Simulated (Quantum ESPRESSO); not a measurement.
# Neighbours in LuN, shell by shell

LuN (space group Fm3̄m, No. 225), a = 4.696 Å. This is the relaxed structure, by PBEsol in Quantum ESPRESSO.

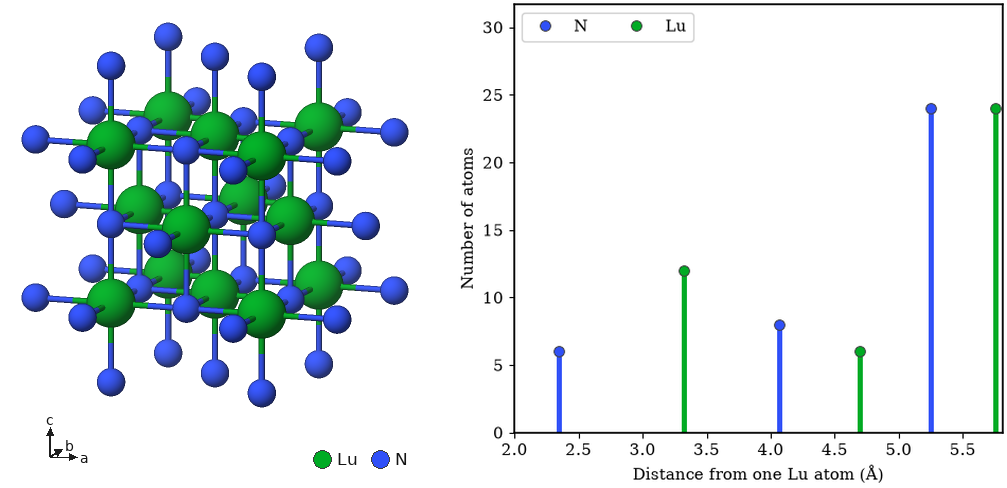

Counting outward from one Lu, the atoms come in shells: 6 N at 2.35 Å, 12 Lu at 3.32 Å, 8 N at 4.07 Å and 6 Lu at 4.70 Å. A pair distribution function has its peaks at these distances, each broadened by the atoms' motion. The nearest other Lu atoms lie 3.32 Å away, 1.41 times as far as the first shell.

| distance (Å) | element | atoms |
| --- | --- | --- |
| 2.348 | N | 6 |
| 3.321 | Lu | 12 |
| 4.067 | N | 8 |
| 4.696 | Lu | 6 |
| 5.251 | N | 24 |
| 5.752 | Lu | 24 |

Run time: 3.1 min on 4 MPI ranks of Arm Neoverse N1, shared host (Quantum ESPRESSO's pw.x, cell relaxation, PBEsol, LuN, 2 atoms, k-mesh 12×12×12, cutoff 1360.6 eV).

[This study's Quantum ESPRESSO runs used version 7.5.]
